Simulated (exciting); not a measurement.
# Ba L₃-edge absorption of Ba2ZnN2, all-electron BSE, part 2 of 3

How far do the exchange and direct terms reshape the Ba L₃ edge of Ba2ZnN2?

exciting sodium; X-ray absorption, core-level Bethe-Salpeter equation, exchange and statically screened direct term, Tamm-Dancoff, all-electron LAPW+lo LDA.

So far. Step 3 (A richer basis for the empty states): Against the first ground state the total energy moves by -8 meV an atom and the gap by 0.00 eV.

### Step 4. Screening, kernels and BSE for Ba atom 1

The absorber has 1 N at 2.65 Å and 4 N at 2.94 Å (distorted square pyramidal, site symmetry 4mm).

The input, input.xml:

```
<input>
  <title>Ba2ZnN2</title>
  <structure speciespath="." autormt="false" epslat="1.0e-5">
    <crystal>
      <basevect>-3.9230714340 3.9230714340 12.3351872762</basevect>
      <basevect>3.9230714340 -3.9230714340 12.3351872762</basevect>
      <basevect>3.9230714340 3.9230714340 -12.3351872762</basevect>
    </crystal>
    <species speciesfile="Ba.xml" rmt="2.153">
      <atom coord="0.6557000000 0.6557000000 0.0000000000"/>
      <atom coord="0.3443000000 0.3443000000 0.0000000000"/>
    </species>
    <species speciesfile="Zn.xml" rmt="1.957">
      <atom coord="0.0000000000 0.0000000000 0.0000000000"/>
    </species>
    <species speciesfile="N.xml" rmt="1.419">
      <atom coord="0.8589000000 0.8589000000 0.0000000000"/>
      <atom coord="0.1411000000 0.1411000000 0.0000000000"/>
    </species>
  </structure>
  <groundstate do="skip" xctype="LDA_PW" ngridk="3 3 4" rgkmax="7" gmaxvr="15" nempty="8" swidth="0.001" maxscl="100" epsengy="1e-5"/>
  <xs xstype="BSE" ngridk="2 2 3" ngridq="2 2 3" vkloff="0.097 0.273 0.493" rgkmax="7" nempty="66" gqmax="3" lmaxapwwf="5" lmaxemat="3" broad="0.06100" tevout="true">
    <energywindow intv="188.856 190.473" points="439"/>
    <screening screentype="full" nempty="94"/>
    <BSE xas="true" xasspecies="1" xasatom="1" xasedge="L3" bsetype="singlet" nstlxas="1 62"/>
    <qpointset>
      <qpoint>0 0 0</qpoint>
    </qpointset>
    <plan>
      <doonly task="xsgeneigvec"/>
      <doonly task="writepmatxs"/>
      <doonly task="scrgeneigvec"/>
      <doonly task="scrwritepmat"/>
      <doonly task="screen"/>
      <doonly task="scrcoulint"/>
    </plan>
  </xs>
</input>
```

The input, input.xml for the exchange start (cutoff and plan only):

```
  gqmax="2"
  <plan>
    <doonly task="exccoulint"/>
  </plan>
```

The input, input.xml for the last start (plan only):

```
  <plan>
    <doonly task="bse"/>
  </plan>
```

Command:

```
> OMP_NUM_THREADS=1 mpirun -n 4 exciting
> OMP_NUM_THREADS=1 mpirun -n 4 exciting
> OMP_NUM_THREADS=4 exciting
```

Numbers of over 12 decimals in the logs are rounded to 6 here.

The log of the run:

```text
| EXCITING SODIUM started for task xsgeneigvec ( 301)                          =
One-shot GS runs for BSE calculations
One-shot GS runs for k+qmt/2 grids
Info(xsgeneigvec): Generating eigenvectors for Q-point      1
Info(xsgeneigvec): Generation of eigenvectors finished
| EXCITING SODIUM started for task writepmatxs ( 320)                          =
Info(writepmatxs): Momentum matrix elements finished
| EXCITING SODIUM started for task scrgeneigvec ( 401)                         =
One-shot GS runs for BSE calculations
One-shot GS runs for k+qmt/2 grids
Info(xsgeneigvec): Generating eigenvectors for Q-point      1
Using screening GS parameters.
Info(xsgeneigvec): Generation of eigenvectors finished
| EXCITING SODIUM started for task scrwritepmat ( 420)                         =
Info(writepmatxs): Momentum matrix elements finished
Info(scrwritepmat): Momentum matrix elements for screening finished
| EXCITING SODIUM started for task screen ( 430)                               =
Info(screenlauncher): Calculating screening for unshifted q-grid.
Info(screenlauncher): Number of q points:       6
Info(screenlauncher): lowest (partially)  unoccupied state:     35
Info(screenlauncher): highest (partially) occupied state  :     34
Info(screenlauncher): number of occupied states considered:   34
Info(screenlauncher): number of unoccupied states considered:   95
Info(screenlauncher): Starting loop over q-points
Info(screenlauncher): Screening for unshifted q-grid finished
Info(screenlauncher): Screening finished
| EXCITING SODIUM started for task scrcoulint ( 440)                           =
Info(scrcoulintlauncher): Setting up screened Coulomb interaction matrix W.
Info(scrcoulintlauncher): Using momentum transfer vectors from list :   1 to  1
Info(scrcoulintlauncher): Calculating screened Coulomb interaction matrix W
Info(scrcoulintlauncher): Momentum transfer list index: iqmt=  1
Info(scrcoulintlauncher): Momentum transfer: vqmtl=   0.000   0.000   0.000
Info(scrcoulintlauncher): Calculating RR block of W
Info(scrcoulint): Inspecting occupations...
Info(setranges_modxs): Number of non-reduced k-points:       12
Info(setranges_modxs): Number of states considered:      101
Info(setranges_modxs): Number of (partially) occupied states:       36
Info(setranges_modxs): Highest (partially) occupied states:       34
Info(setranges_modxs): Number of (partially) unoccupied states:       67
Info(setranges_modxs): Lowest (partially) unoccupied states:       35
Info(scrcoulint): Selecting transitions...
Info(select_transitions): Inspecting transitions in the  band interval:
  lowest occupied state:   7
  highest occupied state:  10
  lowest unoccupied state:  35
  highest unoccupied state:  96
  Opening gap with a scissor of:      0.000/H      0.000/eV
Info(select_transitions): Number of participating transitions:    2976
Info(scrcoulint): Size of file SCCLI will be about     0.071486 GB
Info(scrcoulint): Using q-grid
Info(scrcoulint): Number of reduced q-points:      6
Info(scrcoulint): Number of non-reduced q-points:     12
Info(scrcoulint): Calculating W(G1,G2,qr) fourier coefficients
Info(scrcoulint): Calculating W matrix elements
Info(scrcoulintlauncher): Screened coulomb interaction finished for iqmt=   1
| EXCITING SODIUM started for task exccoulint ( 441)                           =
Info(exccoulintlauncher): Setting up exchange interaction matrix V.
Info(exccoulintlauncher): Using momentum transfer vectors from list :   1 to  1
Info(exccoulintlauncher):Calculating exchange interaction matrix V
Info(exccoulintlauncher): Momentum transfer list index: iqmt=  1
Info(exccoulintlauncher): Momentum transfer: vqmtl=   0.000   0.000   0.000
Info(exccoulintlauncher): Calculating RR block of V
Info(exccoulint): Inspecting occupations...
Info(setranges_modxs): Number of non-reduced k-points:       12
Info(setranges_modxs): Number of states considered:      101
Info(setranges_modxs): Number of (partially) occupied states:       36
Info(setranges_modxs): Highest (partially) occupied states:       34
Info(setranges_modxs): Number of (partially) unoccupied states:       67
Info(setranges_modxs): Lowest (partially) unoccupied states:       35
Info(exccoulint): Selecting transitions...
Info(select_transitions): Inspecting transitions in the  band interval:
  lowest occupied state:   7
  highest occupied state:  10
  lowest unoccupied state:  35
  highest unoccupied state:  96
  Opening gap with a scissor of:      0.000/H      0.000/eV
Info(select_transitions): Number of participating transitions:    2976
Info(exccoulint): Size of file EXCLI will be about     0.071486 GB
Info(exccoulint): Generating plane wave matrix elements for momentum transfer iqmt=   1
  Timing (in seconds)	   :     797.892
Info(exccoulint): Generating V matrix elements
Info(exccoulint): Zeroing Coulomb potential at G+qmt index:  1
Info(exccoulintlauncher): Exchange interaction finished for iqmt=   1
| EXCITING SODIUM started for task bse ( 445)                                  =
Info(bselauncher): Init time:    1.569498
Info(bselauncher): Setting up and diagonalizing BSE Hamiltonian.
Info(bselauncher): Using momentum transfer vectors from list :   1 to  1
Info(bselauncher): Distributing qmt-points over   1 processes.
Info(bselauncher): BSE type: singlet
Info(bselauncher): Momentum transfer list index: iqmt=  1
Info(bselauncher): Momentum transfer: vqmtl=   0.000   0.000   0.000
Info(bse): Inspecting occupations...
Info(setranges_modxs): Number of non-reduced k-points:       12
Info(setranges_modxs): Number of states considered:      101
Info(setranges_modxs): Number of (partially) occupied states:       36
Info(setranges_modxs): Highest (partially) occupied states:       34
Info(setranges_modxs): Number of (partially) unoccupied states:       67
Info(setranges_modxs): Lowest (partially) unoccupied states:       35
Info(select_transitions): Inspecting transitions in the  band interval:
  lowest occupied state:   7
  highest occupied state:  10
  lowest unoccupied state:  35
  highest unoccupied state:  96
  Opening gap with a scissor of:      0.000/H      0.000/eV
Info(select_transitions): Number of participating transitions:    2976
Info(bse): Selecting transitions...
Info(bse):bsegap (eV):  5151.167982
Info(bse): Assembling BSE matrix
  RR/RA blocks of global BSE-Hamiltonian:
  Size of the Hamiltonian:    2976
  Number of k-points:      12
  Distributing matrix to   1 processes
  Local matrix shape   2976 x  2976
Info(bse): max local RAM needed for BSE matrices ~     0.131973 GB
Info(setup_bse_block): Setting up RR part of hamiltonian
Info(setup_bse_block): Singlet spin state
Info(bse): Diagonalizing RR Hamiltonian (TDA)
Info(bse): Invoking Lapack routine ZHEEVR
      2976 eigen solutions found in the interval:
         i1=       1 i2=    2976
Info(bse): Writing excition energies and oscillator strengths to text file.
Info(makespectrum_dist): Making spectrum using formula for coupling with time reversed AR basis.
Info(makespectrum_dist): Using formalism for vanishing momentum transfer.
Info(writederived): Writing quantities derived from the macroscopic dielectric function.
Info(bselauncher): Spectrum finished for iqmt=  1
Info(bselauncher): All done for BSE type singlet
```

The job ended after 29 min (4 MPI ranks of Intel Xeon at 2.70GHz, shared host).

Wall time by task: xsgeneigvec 34 s, writepmatxs 16 s, scrgeneigvec 29 s, scrwritepmat 12 s, screen 6.7 min, scrcoulint 6.5 min, exccoulint 13 min, bse 23 s.

The Ba L₃ spectrum of Ba atom 1 (energy from the Kohn–Sham onset, core level to the lowest empty state found on the meshes used, 5151.02 eV; the ground-state mesh sets it, and the shifted mesh has its lowest transition 0.14 eV above it; Im ε scaled to the maximum of the singlet run; cut below the end of the band set):

```
E (eV)  isotropic  ε ⊥ c  ε ∥ c
 -11.0       0.03   0.03   0.03
 -10.0       0.03   0.03   0.04
  -9.0       0.04   0.04   0.04
  -8.0       0.05   0.05   0.05
  -7.0       0.06   0.06   0.06
  -6.0       0.07   0.07   0.08
  -5.0       0.10   0.09   0.10
  -4.0       0.13   0.13   0.13
  -3.0       0.18   0.18   0.19
  -2.0       0.28   0.27   0.29
  -1.0       0.45   0.44   0.47
   0.0       0.68   0.67   0.69
   1.0       0.84   0.84   0.84
   2.0       0.96   0.97   0.92
   3.0       1.00   1.04   0.92
   4.0       0.91   0.93   0.87
   5.0       0.78   0.76   0.80
   6.0       0.67   0.65   0.71
   7.0       0.58   0.56   0.61
   8.0       0.47   0.46   0.48
   9.0       0.37   0.37   0.38
  10.0       0.31   0.31   0.31
  11.0       0.29   0.29   0.29
  12.0       0.29   0.29   0.28
  13.0       0.30   0.30   0.29
  14.0       0.32   0.32   0.32
  15.0       0.35   0.35   0.35
  16.0       0.36   0.37   0.36
  17.0       0.35   0.35   0.35
  18.0       0.33   0.33   0.32
  19.0       0.31   0.32   0.30
  20.0       0.32   0.33   0.30
  21.0       0.32   0.34   0.30
  22.0       0.31   0.33   0.29
  23.0       0.29   0.30   0.27
```

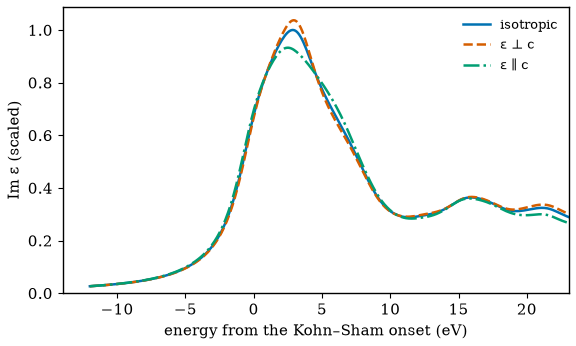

The Ba L₃ edge of Ba atom 1.

Maxima (height): 2.8 eV (1.00), 15.9 eV (0.36) and 21.1 eV (0.32).

The Hamiltonian has 2976 rows. The lowest groups of eigenvalues and the brightest ones, on the scale above (the program counts from the shifted mesh's onset, 0.14 eV higher). Core spinors bring spin-forbidden partners, so dark means forbidden by spin or by symmetry, and the shifted mesh splits states that symmetry would keep together:

```
energy (eV)  states within 10 meV  relative strength
     -4.391                     2             0.0024
     -4.381                     2             8.9e-4
     -4.354                     4             0.0039
     -4.341                     5             0.0055
     -4.329                     3             0.0014
     -4.300                     2             0.0051
     -0.376                     4               0.59
     -0.090                     4               0.70
      0.270                     8               0.68
      0.332                     4               0.97
      1.621                     4               0.62
      2.982                     4               1.00
      3.188                     4               0.58
```

### Step 5. Independent particles

input.xml: that of step 4 with these lines changed.

```diff
@@ -24,3 +24,3 @@
     <screening screentype="full" nempty="94"/>
-    <BSE xas="true" xasspecies="1" xasatom="1" xasedge="L3" bsetype="singlet" nstlxas="1 62"/>
+    <BSE xas="true" xasspecies="1" xasatom="1" xasedge="L3" bsetype="IP" nstlxas="1 62"/>
     <qpointset>
@@ -29,8 +29,3 @@
     <plan>
-      <doonly task="xsgeneigvec"/>
-      <doonly task="writepmatxs"/>
-      <doonly task="scrgeneigvec"/>
-      <doonly task="scrwritepmat"/>
-      <doonly task="screen"/>
-      <doonly task="scrcoulint"/>
+      <doonly task="bse"/>
     </plan>
```

Command:

```
> OMP_NUM_THREADS=4 exciting
```

The log of the run:

```text
| EXCITING SODIUM started for task bse ( 445)                                  =
Info(bselauncher): Init time:    2.084915
Info(bselauncher): Setting up and diagonalizing BSE Hamiltonian.
Info(bselauncher): Using momentum transfer vectors from list :   1 to  1
Info(bselauncher): Distributing qmt-points over   1 processes.
Info(bselauncher): BSE type: IP
Info(bselauncher): Momentum transfer list index: iqmt=  1
Info(bselauncher): Momentum transfer: vqmtl=   0.000   0.000   0.000
Info(bse): Inspecting occupations...
Info(setranges_modxs): Number of non-reduced k-points:       12
[...]
highest unoccupied state:  96
  Opening gap with a scissor of:      0.000/H      0.000/eV
Info(select_transitions): Number of participating transitions:    2976
Info(bse): Selecting transitions...
Info(bse):bsegap (eV):  5151.167982
Info(bse): IP requested, nothing much to do
Info(bse): Writing excition energies and oscillator strengths to text file.
Info(makespectrum_dist): Making spectrum using formula for coupling with time reversed AR basis.
Info(makespectrum_dist): Using formalism for vanishing momentum transfer.
Info(writederived): Writing quantities derived from the macroscopic dielectric function.
Info(bselauncher): Spectrum finished for iqmt=  1
Info(bselauncher): All done for BSE type IP
```

The job ended after 4.5 s (4 threads).

Maxima (height): 7.6 eV (0.85) and 17.5 eV (0.46). The spectrum differs from the singlet run by 51 % r.m.s. Moving the earlier curve by +3.7 eV leaves 18 %. The highest maximum lies at 7.6 eV (0.85), against 2.8 eV (1.00).

### Step 6. Exchange alone

input.xml: that of step 5 with these lines changed.

```diff
@@ -24,3 +24,3 @@
     <screening screentype="full" nempty="94"/>
-    <BSE xas="true" xasspecies="1" xasatom="1" xasedge="L3" bsetype="IP" nstlxas="1 62"/>
+    <BSE xas="true" xasspecies="1" xasatom="1" xasedge="L3" bsetype="RPA" nstlxas="1 62"/>
     <qpointset>
```

Command:

```
> OMP_NUM_THREADS=4 exciting
```

The log of the run:

```text
| EXCITING SODIUM started for task bse ( 445)                                  =
Info(bselauncher): Init time:    2.057137
Info(bselauncher): Setting up and diagonalizing BSE Hamiltonian.
Info(bselauncher): Using momentum transfer vectors from list :   1 to  1
Info(bselauncher): Distributing qmt-points over   1 processes.
Info(bselauncher): BSE type: RPA
Info(bselauncher): Momentum transfer list index: iqmt=  1
Info(bselauncher): Momentum transfer: vqmtl=   0.000   0.000   0.000
Info(bse): Inspecting occupations...
Info(setranges_modxs): Number of non-reduced k-points:       12
[...]
Info(setup_bse_block): Setting up RR part of hamiltonian
Info(setup_bse_block): Using RPA approximation
Info(bse): Diagonalizing RR Hamiltonian (TDA)
Info(bse): Invoking Lapack routine ZHEEVR
      2976 eigen solutions found in the interval:
         i1=       1 i2=    2976
Info(bse): Writing excition energies and oscillator strengths to text file.
Info(makespectrum_dist): Making spectrum using formula for coupling with time reversed AR basis.
Info(makespectrum_dist): Using formalism for vanishing momentum transfer.
Info(writederived): Writing quantities derived from the macroscopic dielectric function.
Info(bselauncher): Spectrum finished for iqmt=  1
Info(bselauncher): All done for BSE type RPA
```

Wall time 27 s (4 threads).

Maxima (height): 7.6 eV (0.85) and 17.5 eV (0.46). The spectrum is that of the independent-particle run within 1 %.

### Step 7. Broadening

Changed against the first singlet run: half width (eV) from 1.66 to 0.41.

input.xml: that of step 6 with these lines changed.

```diff
@@ -21,6 +21,6 @@
   <groundstate do="skip" xctype="LDA_PW" ngridk="3 3 4" rgkmax="7" gmaxvr="15" nempty="8" swidth="0.001" maxscl="100" epsengy="1e-5"/>
-  <xs xstype="BSE" ngridk="2 2 3" ngridq="2 2 3" vkloff="0.097 0.273 0.493" rgkmax="7" nempty="66" gqmax="3" lmaxapwwf="5" lmaxemat="3" broad="0.06100" tevout="true">
+  <xs xstype="BSE" ngridk="2 2 3" ngridq="2 2 3" vkloff="0.097 0.273 0.493" rgkmax="7" nempty="66" gqmax="3" lmaxapwwf="5" lmaxemat="3" broad="0.01507" tevout="true">
     <energywindow intv="188.856 190.473" points="439"/>
     <screening screentype="full" nempty="94"/>
-    <BSE xas="true" xasspecies="1" xasatom="1" xasedge="L3" bsetype="RPA" nstlxas="1 62"/>
+    <BSE xas="true" xasspecies="1" xasatom="1" xasedge="L3" bsetype="singlet" nstlxas="1 62"/>
     <qpointset>
```

Command:

```
> OMP_NUM_THREADS=4 exciting
```

The log of the run:

```text
| EXCITING SODIUM started for task bse ( 445)                                  =
Info(bselauncher): Init time:    1.955557
Info(bselauncher): Setting up and diagonalizing BSE Hamiltonian.
Info(bselauncher): Using momentum transfer vectors from list :   1 to  1
Info(bselauncher): Distributing qmt-points over   1 processes.
Info(bselauncher): BSE type: singlet
Info(bselauncher): Momentum transfer list index: iqmt=  1
Info(bselauncher): Momentum transfer: vqmtl=   0.000   0.000   0.000
Info(bse): Inspecting occupations...
[...]
Info(setup_bse_block): Setting up RR part of hamiltonian
Info(setup_bse_block): Singlet spin state
Info(bse): Diagonalizing RR Hamiltonian (TDA)
Info(bse): Invoking Lapack routine ZHEEVR
      2976 eigen solutions found in the interval:
         i1=       1 i2=    2976
Info(bse): Writing excition energies and oscillator strengths to text file.
Info(makespectrum_dist): Making spectrum using formula for coupling with time reversed AR basis.
Info(makespectrum_dist): Using formalism for vanishing momentum transfer.
Info(writederived): Writing quantities derived from the macroscopic dielectric function.
Info(bselauncher): Spectrum finished for iqmt=  1
Info(bselauncher): All done for BSE type singlet
```

Run time: 27 s. Hardware: 4 threads.

The spectrum differs from the singlet run by 32 % r.m.s. The highest maximum lies at 3.0 eV (1.66), against 2.8 eV (1.00). Only the width of each line changes; the area stays. A table step wider than the lines misses their tops.

```
E (eV)  first run  this run
 -11.0       0.03      0.01
 -10.0       0.03      0.01
  -9.0       0.04      0.01
  -8.0       0.05      0.01
  -7.0       0.06      0.02
  -6.0       0.07      0.02
  -5.0       0.10      0.03
  -4.0       0.13      0.04
  -3.0       0.18      0.05
  -2.0       0.28      0.09
  -1.0       0.45      0.26
   0.0       0.68      0.99
   1.0       0.84      0.98
   2.0       0.96      1.22
   3.0       1.00      1.65
   4.0       0.91      1.08
   5.0       0.78      0.79
   6.0       0.67      0.72
   7.0       0.58      0.66
   8.0       0.47      0.45
   9.0       0.37      0.25
  10.0       0.31      0.21
  11.0       0.29      0.20
  12.0       0.29      0.27
  13.0       0.30      0.26
  14.0       0.32      0.28
  15.0       0.35      0.43
  16.0       0.36      0.42
  17.0       0.35      0.40
  18.0       0.33      0.32
  19.0       0.31      0.26
  20.0       0.32      0.32
  21.0       0.32      0.38
  22.0       0.31      0.37
  23.0       0.29      0.30
```

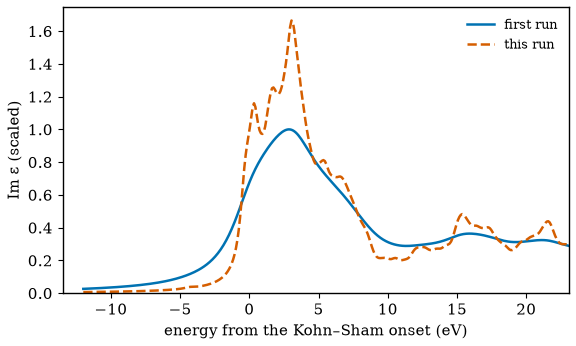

This run beside the first singlet run.

(Continued in part 3 of 3.)

[Banner, clock and machine lines of the logs are left out without a mark of their own.]

[Logs are printed without paths, hosts, clocks, repeated set-up lines and the standing remarks that a program may print on its own settings, such as how far it seeks lower states.]

[Hosts, paths, dates, database ids (printed as entryN), source tags and the programs' standing remarks are cut or masked in the printed files.]
